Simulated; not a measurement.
# NbCo2: parallel and opposed starts

A self-consistent run ends on one state, which hangs on the start. Several orders of NbCo2 are therefore started and their energies compared.

Method: LDA; plane-wave spin-polarised DFT, collinear, default PAW files, self-consistent single point.

### 1. The structure

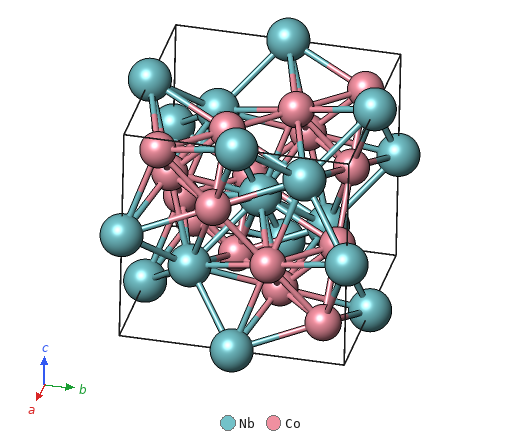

The starting structure, seen slightly off an axis (niobium teal, cobalt pink). This picture shows the conventional cell, with its axes. Some periodic images of atoms are drawn too.

### 2. Start 1: ferro ++++

A self-consistent run from these starting moments shows which magnetic state they lead to.

All moments start parallel, the simplest order.

The input, input.yaml:

```yaml
crystal:
  lattice:
    - [0.0, 3.387, 3.387]
    - [3.387, 0.0, 3.387]
    - [3.387, 3.387, 0.0]
  atoms:
    - { symbol: Nb, position: [0.0, 0.0, 0.0] }
    - { symbol: Nb, position: [0.25, 0.25, 0.25] }
    - { symbol: Co, position: [0.625, 0.625, 0.625], spin: 2.0 }
    - { symbol: Co, position: [0.125, 0.625, 0.625], spin: 2.0 }
    - { symbol: Co, position: [0.625, 0.625, 0.125], spin: 2.0 }
    - { symbol: Co, position: [0.625, 0.125, 0.625], spin: 2.0 }
magnetization:
  spin_polarized: true
kpoints:
  mp_grid: { grid: [10, 10, 10] }
hamiltonian:
  xc: lda
scf:
  occupations: { method: fermi_dirac, width: 0.05 }
  lower_state_search: "off"
checkpoint:
  write: ground.run
  compress: false
  write_wavefunctions: false
  write_every: 100000
output:
  write_density: true
  write_potential: true
  elf: true
  volumetric_format: npy
```

Started as:

```
> dft run input.yaml --threads 4 --pin off --max-ram 8192MiB --backend cpu --events-out ev --progress --plain --runs-dir out
```

Numbers of over 12 decimals in the logs are rounded to 6 here.

Log:

```text
Engine: dft, x86_64-unknown-linux-gnu
Pseudopotentials: kind: paw
Pseudopotential: Nb, paw, valence charge 13, recommended cutoff 420 eV (normal), Nb.paw
Pseudopotential: Co, paw, valence charge 17, recommended cutoff 420 eV (normal), Co.paw
Functional definition: SPW92
  exchange = slater_x
  correlation = pw_c
Crystal: 6 atoms, lattice volume = 77.710 Å³
Basis set: ecut = 420 eV, 1471 PW (Γ)
Bands: 62, of which v1, the nominal top of the filled ones, is band 47 counted from 1 (46 counted from 0)
Symmetry: 48 space group operations
Space group: Fd-3m (ITA 227), of the structure as read, at distance tolerance 4.3e-5 Å
Magnetic group: BNS 227.128 (UNI 1630), of the structure as read, at distance tolerance 4.3e-5 Å
k-points: 47 of 1000
Non-local potential: Nb, projectors of the file, l = 0: 3, l = 1: 2, l = 2: 2, l = 3: 1
Non-local potential: Co, projectors of the file, l = 0: 3, l = 1: 2, l = 2: 3, l = 3: 1
PAW form: soft (Blöchl's): semilocal exchange-correlation on the pseudo side does not see the compensation charge
PAW frozen core: Nb, regenerated for the run's functional, and the local potential with it (the file was generated under x = pbe(κ = 0.804, μ = 0.219515), c = pbe(β = 0.066725))
PAW frozen core: Co, regenerated for the run's functional, and the local potential with it (the file was generated under x = pbe(κ = 0.804, μ = 0.219515), c = pbe(β = 0.066725))
PAW one-centre angular grid: Nb, 590 points (default); XC on 64 Gauss nodes
PAW one-centre angular grid: Co, 590 points (default); XC on 64 Gauss nodes
Initial density: superposition of atomic densities (chi_scale 0.1, normalization cell)
Starting moments: Σ|m| = 8 μB on 4 of 6 sites
Initial wavefunctions: pseudopotential atomic-orbital guess
Functional: x = slater, c = lda
SCF iter   1: F=—  HF=-29146.182168 eV  |F-HF|=—  |Δ(HF+E_count)|=         —  Δρ=2.37e-1 (↑8.05e-2 ↓2.37e-1)  dr2=8.36e1  dr2_m=1.20e1  M=1.850 μB ∫|m|=2.764 μB  β_m=0.30  ethr=3.10e-3  ⟨swp⟩=5.1  Hψ=17589  notcnv=0  defer=52
preconditioner: auto → Kerker (q_TF=auto, 2.816 Å⁻¹)  [metal: Δε(μ)=0.020 eV  Ē_g=12.574 eV  σ=0.050 eV  W_gap=0.10  n_scr=26 (ndim 8)  ℏωp=32.1 eV  f_vac=0.000  D(μ)=4.87/eV (n_scr^D=58)]
spin=Collinear: Kerker preconditioning applied to the charge; magnetization (m = ρ↑ − ρ↓) channel mixes plain (no charge-response kernel on spin).
SCF iter   2: F=—  HF=-29140.738143 eV  |F-HF|=—  |Δ(HF+E_count)|=    5.44e0  Δρ=1.34e-1 (↑1.34e-1 ↓6.30e-2)  dr2=1.49e1  dr2_m=1.34e0  M=3.876 μB ∫|m|=4.377 μB  β_m=0.30  ethr=3.10e-3  ⟨swp⟩=3.0  Hψ=12738  notcnv=0  defer=497
SCF iter   3: F=—  HF=-29138.843278 eV  |F-HF|=—  |Δ(HF+E_count)|=    1.89e0  Δρ=8.52e-2 (↑5.73e-2 ↓8.52e-2)  dr2=1.39e1  dr2_m=2.59e0  M=2.524 μB ∫|m|=3.427 μB  β_m=0.30  ethr=3.10e-3  ⟨swp⟩=2.8  Hψ=11587  notcnv=0  defer=312
SCF iter   4: F=—  HF=-29138.820327 eV  |F-HF|=—  |Δ(HF+E_count)|=   2.30e-2  Δρ=9.51e-2 (↑6.73e-2 ↓9.51e-2)  dr2=2.88e1  dr2_m=2.69e-1  M=4.985 μB ∫|m|=5.310 μB  β_m=1.00  ethr=3.10e-3  ⟨swp⟩=3.2  Hψ=11195  notcnv=0  defer=314
SCF iter   5: F=—  HF=-29137.120366 eV  |F-HF|=—  |Δ(HF+E_count)|=    1.70e0  Δρ=4.68e-2 (↑3.38e-2 ↓4.68e-2)  dr2=7.78e-1  dr2_m=1.09e0  M=3.384 μB ∫|m|=3.924 μB  β_m=0.30  ethr=3.10e-3  ⟨swp⟩=2.6  Hψ=9162  notcnv=0  defer=305
SCF iter   6: F=—  HF=-29137.281749 eV  |F-HF|=—  |Δ(HF+E_count)|=   1.61e-1  Δρ=3.71e-2 (↑3.71e-2 ↓1.36e-2)  dr2=2.84e0  dr2_m=1.37e-1  M=4.045 μB ∫|m|=4.389 μB  β_m=1.00  ethr=8.27e-4  ⟨swp⟩=2.4  Hψ=8627  notcnv=0  defer=301
SCF iter   7: F=—  HF=-29137.188104 eV  |F-HF|=—  |Δ(HF+E_count)|=   9.36e-2  Δρ=3.14e-2 (↑1.39e-2 ↓3.14e-2)  dr2=3.30e-1  dr2_m=3.50e-1  M=3.144 μB ∫|m|=3.608 μB  β_m=0.30  ethr=8.27e-4  ⟨swp⟩=2.2  Hψ=7765  notcnv=0  defer=282
SCF iter   8: F=—  HF=-29137.200060 eV  |F-HF|=—  |Δ(HF+E_count)|=   1.20e-2  Δρ=2.20e-2 (↑1.65e-2 ↓2.20e-2)  dr2=2.58e-2  dr2_m=2.62e-1  M=3.053 μB ∫|m|=3.478 μB  β_m=0.30  ethr=3.51e-4  ⟨swp⟩=2.0  Hψ=6834  notcnv=0  defer=284
SCF iter   9: F=—  HF=-29137.220027 eV  |F-HF|=—  |Δ(HF+E_count)|=   2.00e-2  Δρ=2.11e-2 (↑1.66e-2 ↓2.11e-2)  dr2=2.56e-2  dr2_m=2.52e-1  M=2.876 μB ∫|m|=3.295 μB  β_m=0.30  ethr=2.74e-5  ⟨swp⟩=1.5  Hψ=5666  notcnv=0  defer=284
Mixer restart at iter 9: flushing history
spin-set hold released at iteration 9 (site moments contracting): the magnetisation degrees of freedom join the quasi-Newton model from the next iteration; the mixer history was flushed
[...]
SCF iter  16: F=—  HF=-29137.342369 eV  |F-HF|=—  |Δ(HF+E_count)|=   9.20e-4  Δρ=1.19e-3 (↑5.37e-4 ↓1.19e-3)  dr2=4.65e-4  dr2_m=3.61e-4  M=0.403 μB ∫|m|=0.529 μB  β_m=0.91  ethr=3.23e-6  ⟨swp⟩=2.0  Hψ=8816  notcnv=0  defer=282
SCF iter  17: F=—  HF=-29137.342877 eV  |F-HF|=—  |Δ(HF+E_count)|=   5.08e-4  Δρ=6.83e-4 (↑3.32e-4 ↓6.83e-4)  dr2=3.14e-4  dr2_m=9.89e-5  M=0.273 μB ∫|m|=0.345 μB  β_m=0.95  ethr=4.95e-7  ⟨swp⟩=2.0  Hψ=9384  notcnv=0  defer=276
SCF iter  18: F=—  HF=-29137.343006 eV  |F-HF|=—  |Δ(HF+E_count)|=   1.29e-4  Δρ=8.17e-4 (↑8.17e-4 ↓3.10e-4)  dr2=8.89e-4  dr2_m=4.91e-5  M=0.230 μB ∫|m|=0.275 μB  β_m=0.86  ethr=3.34e-7  ⟨swp⟩=2.0  Hψ=9548  notcnv=0  defer=276
SCF iter  19: F=—  HF=-29137.343029 eV  |F-HF|=—  |Δ(HF+E_count)|=   2.33e-5  Δρ=6.75e-4 (↑6.75e-4 ↓2.17e-4)  dr2=5.99e-4  dr2_m=4.02e-5  M=0.196 μB ∫|m|=0.236 μB  β_m=0.93  ethr=3.34e-7  ⟨swp⟩=1.7  Hψ=6314  notcnv=0  defer=276
SCF iter  20: F=—  HF=-29137.343077 eV  |F-HF|=—  |Δ(HF+E_count)|=   4.87e-5  Δρ=3.23e-4 (↑3.23e-4 ↓7.71e-5)  dr2=1.18e-4  dr2_m=1.40e-5  M=0.117 μB ∫|m|=0.141 μB  β_m=0.96  ethr=3.34e-7  ⟨swp⟩=2.0  Hψ=7530  notcnv=0  defer=276
SCF iter  21: F=—  HF=-29137.343117 eV  |F-HF|=—  |Δ(HF+E_count)|=   3.94e-5  Δρ=8.52e-5 (↑8.52e-5 ↓4.26e-5)  dr2=1.23e-5  dr2_m=5.70e-7  M=0.022 μB ∫|m|=0.025 μB  β_m=0.98  ethr=1.26e-7  ⟨swp⟩=2.0  Hψ=9082  notcnv=0  defer=276
SCF iter  22: F=—  HF=-29137.343113 eV  |F-HF|=—  |Δ(HF+E_count)|=   3.63e-6  Δρ=3.09e-5 (↑2.62e-5 ↓3.09e-5)  dr2=2.30e-6  dr2_m=5.94e-9  M=-0.002 μB ∫|m|=0.003 μB  β_m=0.94  ethr=1.31e-8  ⟨swp⟩=2.0  Hψ=7793  notcnv=0  defer=276
iter 23 did not close the SCF: its close was put off for a magnetic moment that had not settled (scf_convergence_deferred on its scf_iter line)
SCF iter  23: F=-29137.343113 eV  HF=-29137.343113 eV  |F-HF|=3.39e-9  |Δ(HF+E_count)|=   1.11e-7  Δρ=3.48e-6 (↑1.84e-6 ↓3.48e-6)  dr2=5.50e-9  dr2_m=2.93e-9  M=0.000 μB ∫|m|=0.001 μB  β_m=0.97  ethr=1.06e-10  ⟨swp⟩=8.9  Hψ=17777  notcnv=0
SCF iter  24: F=-29137.343113 eV  HF=-29137.343113 eV  |F-HF|=4.90e-9  |Δ(HF+E_count)|=  1.20e-10  Δρ=1.37e-6 (↑1.37e-6 ↓1.36e-6)  dr2=5.00e-9  dr2_m=6.42e-11  M=-0.000 μB ∫|m|=0.000 μB  ethr=5.85e-12  ⟨swp⟩=1.0  Hψ=15234  notcnv=0
WARN: the starting moments were not kept: the SCF closed with an absolute magnetisation of 2.0e-5 μB, where they sum to 8 μB in size (4 sites). That is at most 0.1 of that sum. Measured as dr2_m measures the in/out step, that magnetisation stands 2.9e-11 eV from none, at or under the dr2_threshold of 1.0e-7 eV: it is no larger than a step whose dr2_m would equal this threshold. The system may hold no moment; this SCF [...]
SCF 1 converged in 24 iterations: F = -29137.343113 eV  dr2 = 5.00e-9
  greatest PAW one-centre occupation: 1.000 electrons in one spin orbital (limit 2), on the Co atom at site 3 (counted from 0), in its partial waves of l = 0
SCF converged after 24 iterations
Magnetization: -0.0000 μB (47.0000 up, 47.0000 down)
Absolute magnetization: 0.0000 μB (∫|ρ↑−ρ↓|, with the PAW one-centre terms)
Spin contamination: 0.0000 ħ² per cell (⟨S²⟩ above its minimum at these occupations)
Per-site moments (μB) at R_I (Å): [(-5.5266732070611895e-6, 1.158445), (-5.526673206948198e-6, 1.158445), (3.8880117196001317e-7, 0.987925), (3.888011719552307e-7, 0.987925), (3.8880117190248576e-7, 0.987925), (3.888011722284125e-7, 0.987925)]
Free energy (F): -29137.343113 eV
Harris-Foulkes:  -29137.343113 eV  (|F-HF|=4.90e-9)
Internal energy: -29137.259333 eV  (E = F + TS)
E sigma→0 (E₀):  -29137.301223 eV
Entropy (-TS):   -0.083780 eV (-13.963 meV/atom)
Fermi energy:    18.569099 eV
--- Per-component energies (eV) ---
  E_band       = -1095.619662
  E_kinetic    = 2610.456908
  E_local      = -14153.696340  (includes V_loc(G=0)·N_el)
  E_nonlocal   = 2072.457935
  E_hartree    = 5895.613094
  E_xc         = -981.836404
  E_vxc        = -1246.987696  (∫ρ·V_xc dr)
  E_paw        = -11733.211534  (= ΣΔE_a)
  E_vpaw       = -2169.086205  (= ΣTr[D̂ρ^β])
  E_aug_tail   = 0.000167  (compensation charges beyond the density's cutoff)
  E_ewald      = -12849.567551
  E_core_change = 2.524391  (= ΣΔE_core)
  E_smearing   = -0.083780  (= −TS)
  E_closure    = 0.000000  (closes the sum)
  Σ components = -29137.343113   (vs F -29137.343113, Δ=0.00e0)
--- Band table (eV; the first three rows and the last of 94) ---
  k-point 0 ↑: bands = [... 43 lower, 17.8473, 17.9628, 17.9628, 17.9628, 19.2434, 19.2434, 19.2434, 19.3521, ... 11 higher]
  k-point 1 ↑: bands = [... 43 lower, 17.8668, 17.9566, 18.0451, 18.0451, 18.7949, 19.2167, 19.2167, 19.2434, ... 11 higher]
  k-point 2 ↑: bands = [... 43 lower, 17.8916, 17.9407, 18.1703, 18.2186, 18.2186, 19.0294, 19.0294, 19.2434, ... 11 higher]
  k-point 46 ↓: bands = [... 43 lower, 17.5854, 18.2605, 18.2605, 18.6554, 18.6554, 19.1653, 19.1653, 19.5924, ... 11 higher]
```

It took 17 s on 4 threads of Intel Xeon Platinum 8488C (Sapphire Rapids), shared host; peak memory 0.72 GiB.

In the SCF lines HF is the Harris–Foulkes energy and dr2 the Hartree energy of the density residual, in eV; the loop may stop once dr2 is under the threshold and the program's other checks hold. Hψ counts applications of the Hamiltonian.

The site moment vanishes on all atoms.

The run ends non-magnetic by the rule used here (no moment over 0.15 μB; the largest is 0.000).

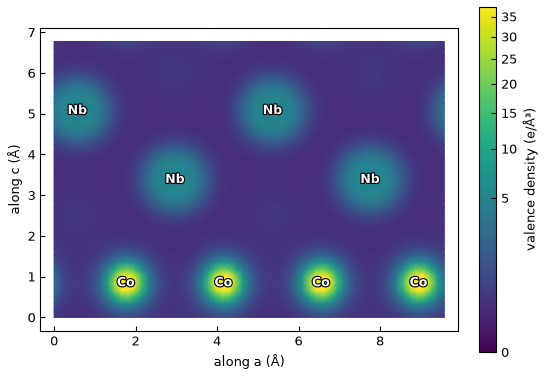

Valence density in the ac plane of a cell with a along [110], b along [-110] and c along [001] of the cube at fractional y = 0.000, with atoms of Nb and Co within 0.2 Å of it. It is the smooth field of the valence electrons, not physical close to the nuclei. The map starts off the cell's origin, so that atoms lie inside it. The colour scale is stretched toward low values.

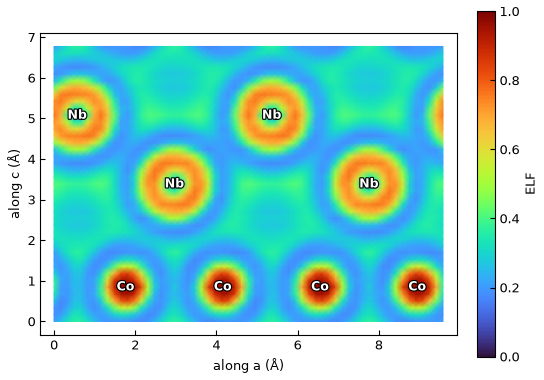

ELF in the ac plane of a cell with a along [110], b along [-110] and c along [001] of the cube at fractional y = 0.000, with atoms of Nb and Co within 0.2 Å of it. It is the smooth field of the valence electrons, not physical close to the nuclei. The map starts off the cell's origin, so that atoms lie inside it.

### 3. Start 2: antiferro ++−−

Now an order with opposed moments, at the same cutoff and smearing.

input.yaml, the sections that differ from step 2:

```yaml
crystal:
  lattice:
    - [0.0, 3.387, 3.387]
    - [3.387, 0.0, 3.387]
    - [3.387, 3.387, 0.0]
  atoms:
    - { symbol: Nb, position: [0.0, 0.0, 0.0] }
    - { symbol: Nb, position: [0.25, 0.25, 0.25] }
    - { symbol: Co, position: [0.625, 0.625, 0.625], spin: 2.0 }
    - { symbol: Co, position: [0.125, 0.625, 0.625], spin: 2.0 }
    - { symbol: Co, position: [0.625, 0.625, 0.125], spin: -2.0 }
    - { symbol: Co, position: [0.625, 0.125, 0.625], spin: -2.0 }
# magnetization, kpoints, hamiltonian, scf, checkpoint: as in step 2
# output: removed
```

Log:

```text
[...]
Crystal: 6 atoms, lattice volume = 77.710 Å³
Basis set: ecut = 420 eV, 1471 PW (Γ)
Bands: 62, of which v1, the nominal top of the filled ones, is band 47 counted from 1 (46 counted from 0)
Symmetry: 8 space group operations
[...]
k-points: 171 of 1000
[...]
Starting moments: Σ|m| = 8 μB on 4 of 6 sites
Starting magnetic order: altermagnet, d-wave, planar spin-momentum locking; spin-degenerate planes through Γ normal to [1 -1 1], [1 1 -1] of the run's lattice
[...]
SCF iter   1: F=—  HF=-29146.340360 eV  |F-HF|=—  |Δ(HF+E_count)|=         —  Δρ=1.82e-1 (↑1.82e-1 ↓1.82e-1)  dr2=8.83e1  dr2_m=1.25e1  M=-0.000 μB ∫|m|=2.426 μB  β_m=0.30  ethr=3.10e-3  ⟨swp⟩=4.7  Hψ=63961  notcnv=0  defer=600
[...]
SCF iter  28: F=-29137.343113 eV  HF=-29137.343113 eV  |F-HF|=3.31e-9  |Δ(HF+E_count)|=  4.40e-10  Δρ=1.24e-6 (↑1.24e-6 ↓1.18e-6)  dr2=3.52e-9  dr2_m=5.45e-12  M=0.000 μB ∫|m|=0.000 μB  ethr=2.49e-11  ⟨swp⟩=1.0  Hψ=42760  notcnv=0
[...]
SCF 1 converged in 28 iterations: F = -29137.343113 eV  dr2 = 3.52e-9
[...]
SCF converged after 28 iterations
an eigenvalue changed by more than its tolerance at an iteration that met the thresholds in force, so the SCF went on 1 time: the last check found none over its tolerance
Magnetization: 0.0001 μB (47.0000 up, 47.0000 down)
Absolute magnetization: 0.0001 μB (∫|ρ↑−ρ↓|, with the PAW one-centre terms)
[...]
Per-site moments (μB) at R_I (Å): [(-1.6531642424993761e-6, 1.158445), (-1.653164242060182e-6, 1.158445), (1.4584689189833585e-5, 0.987925), (1.4584689189382351e-5, 0.987925), (1.397853760424836e-5, 0.987925), (1.397853760457112e-5, 0.987925)]
Free energy (F): -29137.343113 eV
[...]
Internal energy: -29137.259333 eV  (E = F + TS)
E sigma→0 (E₀):  -29137.301223 eV
Entropy (-TS):   -0.083780 eV (-13.963 meV/atom)
Fermi energy:    18.569092 eV
[...]
```

It took 39 s on 4 threads; peak memory 1.3 GiB; 2.5 min of CPU time.

The site moment vanishes on all atoms.

The run ends non-magnetic by the rule used here (no moment over 0.15 μB; the largest is 0.000).

### 4. Summary of results

| Item | Value |
| --- | --- |
| lowest state found | non-magnetic |
| starts that kept a moment | 0 of 2 |

What this shows: None of the 2 starts keeps a moment, so these runs find no magnetism at this level; orders in larger cells may still exist. The runs' energies spread over under 0.001 meV an atom.

**Limits.** Only free energies at a smearing of 0.05 eV are compared; with states at the Fermi level the differences shift at zero width. Only 1 distinct end states were reached, which is no proof of the ground state: further patterns and wavevectors are not in the ranking. The cell is a database entry; whether it is the phase that this substance takes at low temperature was not checked, so the results belong to this structure alone. The program's own search for lower states was off in the run that this rests on.

[Logs and program files are shortened in this print: banners, set-up blocks, solver, clock and traceback lines can be left out without a mark of their own.]

[Logs are printed without paths, hosts, clocks, repeated set-up lines and the standing remarks that a program may print on its own settings, such as how far it seeks lower states.]

[Hosts, paths, dates, database ids (printed as entryN), source tags and the programs' standing remarks are cut or masked in the printed files.]

[Where a cell is said to come from a database of computed structures, the database is the Materials Project.]
